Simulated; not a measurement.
# BaTiO₃: Seebeck coefficient of holes by PBEsol and r²SCAN

BaTiO₃, trigonal, space group R3m (No. 160), a = 5.635 Å and c = 6.925 Å. The same cell, computed in the unnamed code with PBEsol and r²SCAN; rigid bands, constant relaxation time.

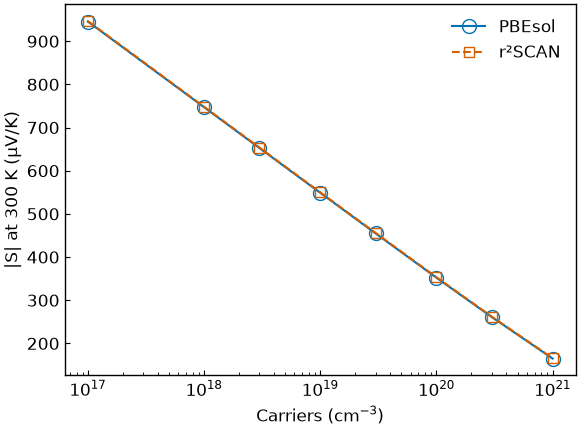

| functional | gap (eV) | |S| at 10²⁰ cm⁻³ (µV/K) |
| --- | --- | --- |
| PBEsol | 2.32 | 352 |
| r²SCAN | 2.73 | 353 |

The gap ranges from 2.32 to 2.73 eV, but |S| of holes at 10²⁰ cm⁻³ differs by only 1 µV/K: with one kind of carrier S depends on the shape of its own band edge, not on the gap.

Wall times in the study that this comes from, which may hold more runs than are used here (unnamed code, BaTiO3, 5 atoms, k-mesh 6×6×6, cutoff 600 eV), all on 4 threads of Arm Neoverse V1, shared host:

| run | level | dense mesh | runs | wall time |
| --- | --- | --- | --- | --- |
| SCF | PBEsol | – | 1 | 4.5 s |
| cell relaxation | PBEsol | – | 2 | 15 to 20 s each |
| SCF, dense-mesh levels and bands, from a saved state | PBEsol | 12×12×12 | 1 | 18 s |
| SCF and states at listed k-points, from a saved state | PBEsol | – | 3 | 4.1 to 14 s each |
| SCF | r2SCAN | – | 1 | 5.8 s |
| SCF, dense-mesh levels and bands, from a saved state | r2SCAN | 12×12×12 | 1 | 23 s |
| SCF and states at listed k-points, from a saved state | r2SCAN | – | 3 | 5.2 to 19 s each |

Each time is that of one step. Some steps read the files of earlier runs, which need not all be listed here.
